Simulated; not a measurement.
# Phonons of HfS₂ with LDA and PBEsol

HfS₂ in the trigonal space group P3̄m1. Each set was computed at the lattice constants that its functional gives at zero pressure. Both runs share their settings: phonons by linear response on a 3 × 3 × 2 mesh of wavevectors (a plane-wave cutoff of 420 eV and 9 × 9 × 6 k-points).

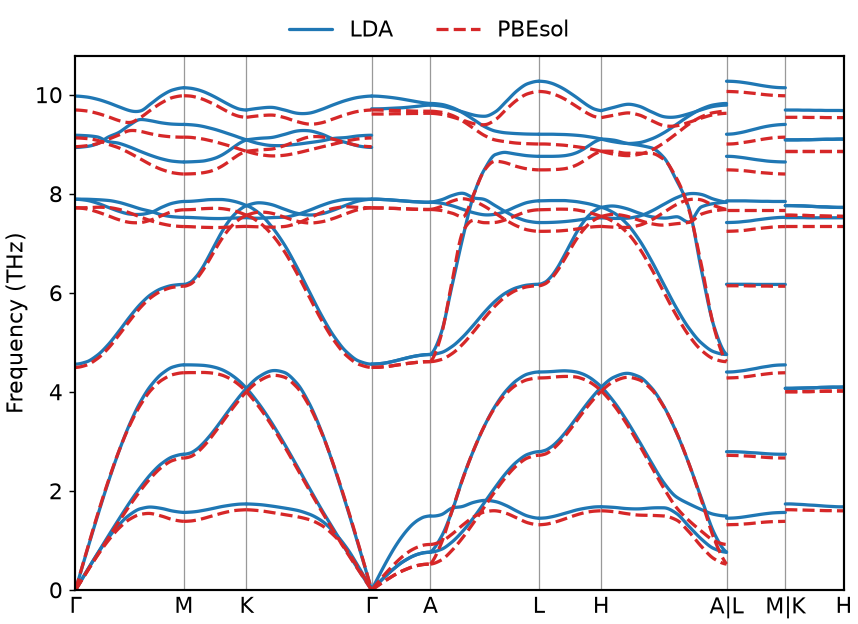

```
functional            lattice constants  highest frequency on the path
       LDA  a = 3.557 Å and c = 5.680 Å                      10.28 THz
    PBEsol  a = 3.593 Å and c = 5.946 Å                      10.07 THz
```

The larger the cell, the lower the top of the spectrum: from LDA to PBEsol the volume grows by 6.8 % and the highest frequency falls by 2.0 %. At H the lowest branch lies at 1.68 THz (LDA) and 1.60 THz (PBEsol).

Wall times of the underlying runs (DFPT phonons, HfS2, 3 atoms, k-mesh 9×9×6, cutoff 420 eV, q-mesh 3×3×2), all on 1 × NVIDIA GB200 (shared by up to 2 runs) with 18 threads of Arm Neoverse V2, shared host:

| level | wall time |
| --- | --- |
| LDA | 24 s |
| PBEsol | 16 s |
